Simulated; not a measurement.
# NaIn: crystal structure

NaIn (space group Fd3̄m, No. 227), a = 7.469 Å. The picture shows the structure after relaxing cell and atoms with PBE.

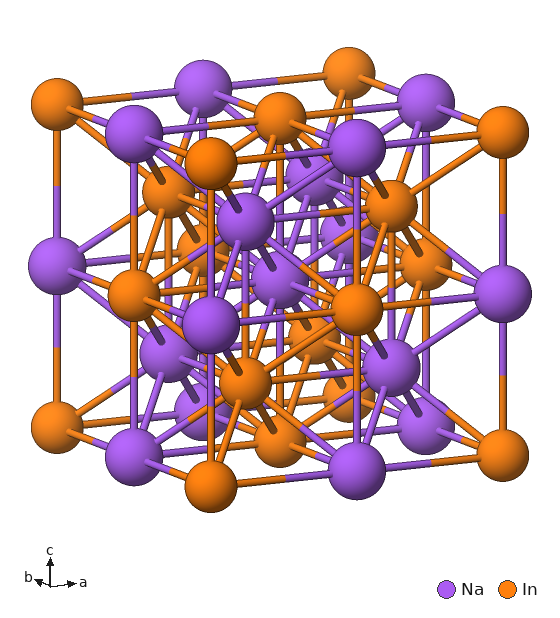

An atom on a face belongs half to this cell, one on an edge a quarter and one at a corner an eighth, since the neighbouring cells share it. That gives:

```
element        place  drawn  share of each  atoms
     Na   on an edge     12            1/4      3
     Na       inside      5              1      5
     In  at a corner      8            1/8      1
     In    on a face      6            1/2      3
     In       inside      4              1      4
```

So the cell holds 8 Na and 8 In, which is eight formula units of NaIn.

Its volume is 416.59 Å³ and the atoms in it weigh 1102.46 u, so the density is 1102.46 × 1.6605 / 416.59 = 4.39 g/cm³.

The run says nothing on whether this crystal structure is the stable one.

Measured cost: 10 s on 1 thread of Intel Xeon Platinum 8488C (Sapphire Rapids), shared host (cell relaxation, PBE, NaIn, 4 atoms, k-mesh 9×9×9, cutoff 420 eV).
